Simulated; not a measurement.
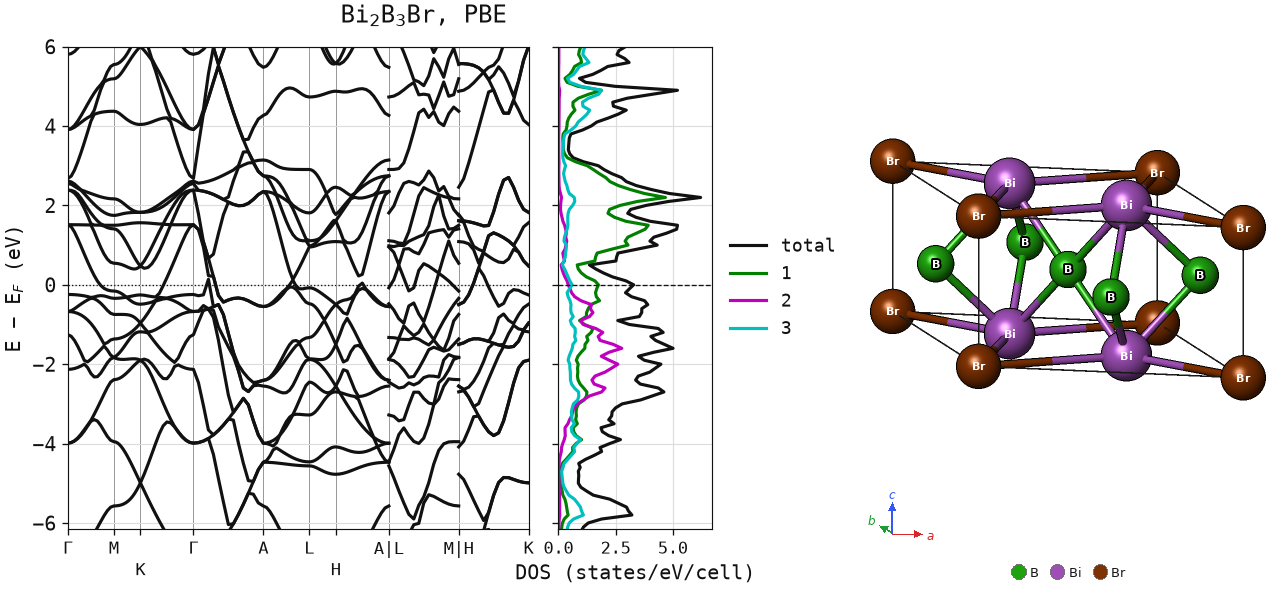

Band structure and density of states, beside the structure. Energies are counted from the Fermi level. The partial curves are projected on Löwdin-orthogonalised atomic shells.

System: Bi2B3Br, space group P6/mmm, 6 atoms in the cell.

Method: DFT PBE, scalar-relativistic, plane waves, PAW, no spin polarisation, 6×6×10 k mesh, 420 eV cutoff, Gaussian smearing of 0.1 eV.

Assign each number in the legend. The candidates: B 2p, Bi 6p, Br 4p.

1 is B 2p; 2 is Br 4p; 3 is Bi 6p.

Metal, semiconductor or insulator?

A metal: 3 bands cross the Fermi level along this path.

The structure is an invented one, so it need not be a known or stable phase. Spin-orbit coupling is left out, which matters for Bi.

The PBE single point behind this (6 atoms in its input) needed 61 s of wall time on one thread of Arm Neoverse V2, with a peak memory of 0.58 GiB. The host was shared with other jobs. The program was a development build.
